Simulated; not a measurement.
# Co₄N: which moments are parallel?

Co₄N in the cubic space group Pm3̄m. Collinear spins, PBEsol. Arrows show the moments; their direction in space is only a way to draw them. Other atoms are drawn small. Thin lines mark a cell that repeats in the calculation.

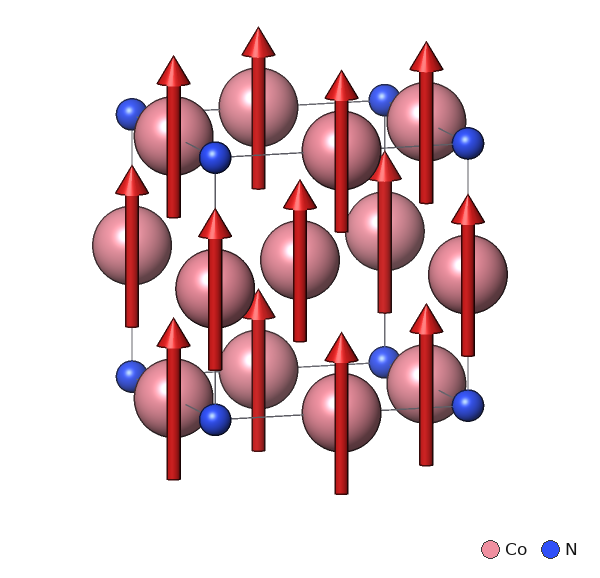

The Co atoms carry 1.36 to 1.95 μB each, as the program attributes them to the atoms. All Co moments point the same way: the order is ferromagnetic. Whether this order is the lowest in energy takes runs of other orders to tell.

The run (SCF, PBEsol, spin-polarised, Co4N, 5 atoms, k-mesh 10×10×10, cutoff 420 eV) took 7 s on 4 threads of Arm Neoverse V2, shared host.
